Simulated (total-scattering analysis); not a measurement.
# G(r) of amorphous Ni

500 atoms of amorphous Ni at 300 K were simulated by classical molecular dynamics, EAM universal-3 functions (Foiles, Baskes and Daw, Phys. Rev. B 33, 7983 (1986)). The density is 8.52 g/cm³. All curves are averages over 8.0 ps. How it was made: 500 atoms placed at random at 7.86 g/cm³, melted at 2330 K for 8 ps, cooled at 100 K/ps. So fast a quench leaves no time for crystals.

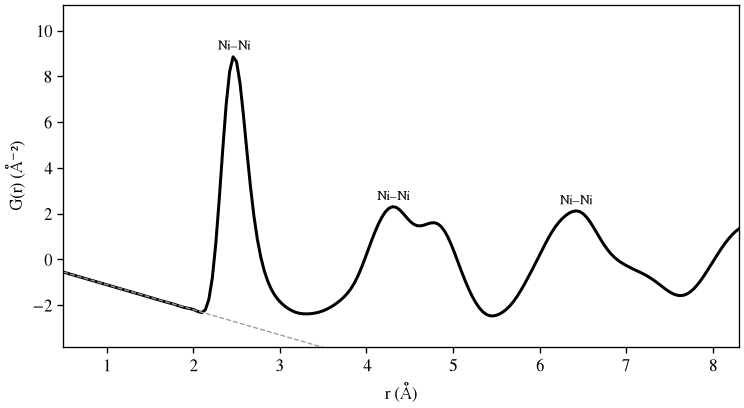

The first peak marks the nearest neighbours, whose g(r) is highest at 2.45 Å; up to the first minimum of g(r), at 3.24 Å, there are 12.8 of them. g(r) is still 0.3 there, so the count depends on where the shell is taken to end. Further peaks are lower, because the order fades with distance. At small r no two atoms meet, and G(r) follows −4πρ₀r (dashed) with ρ₀ = 0.0874 atoms per Å³. Measured curves are checked by that slope. The curve includes the broadening of a measurement up to Q = 25 Å⁻¹ with a Lorch window.

Measured cost: 9.8 s on 1 thread of AMD EPYC 9R45 (Zen 5), shared host (LAMMPS, dynamics of 21728 steps in all, Ni, 500 atoms).
